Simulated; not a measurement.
# Reflectivity of beryllium

Beryllium (Be), hexagonal, space group P6₃/mmc (No. 194), with a = 2.285 Å and c = 3.584 Å. The run used PBE, from independent transitions between the bands, on a mesh of 18 × 18 × 9 k-points. The carriers enter as a Drude term with a damping of 0.10 eV, which is set by hand. The field points along the optic axis.

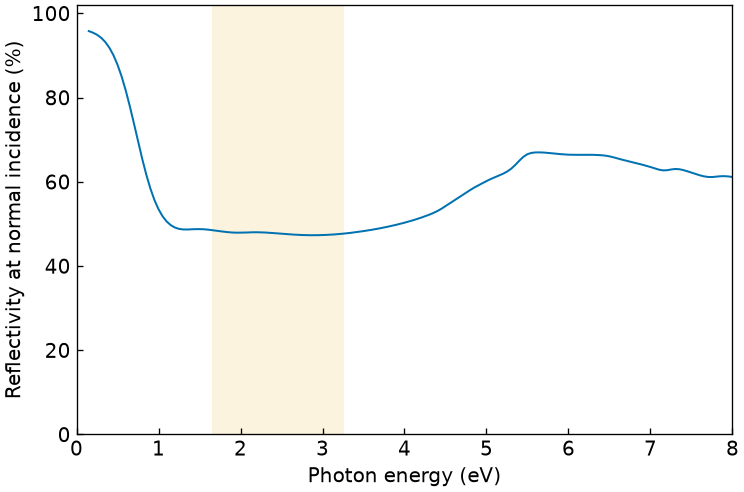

At 0.5 eV the metal reflects 88 % of the light. Within the visible range (shaded) the value runs between 47 and 49 %. Reflectivity falls under one half at 1.1 eV. The carriers alone would have a plasma energy of 4.8 eV; transitions between bands shape the curve as well.

Local fields are left out.

Values given without a source come from calculations.

Measured cost: 16 s on 4 threads of Intel Xeon Platinum 8375C at 2.90GHz (Ice Lake), shared host (SCF and optical response, PBE, Be, 2 atoms, k-mesh 15×15×8, cutoff 420 eV, dense mesh 18×18×9).
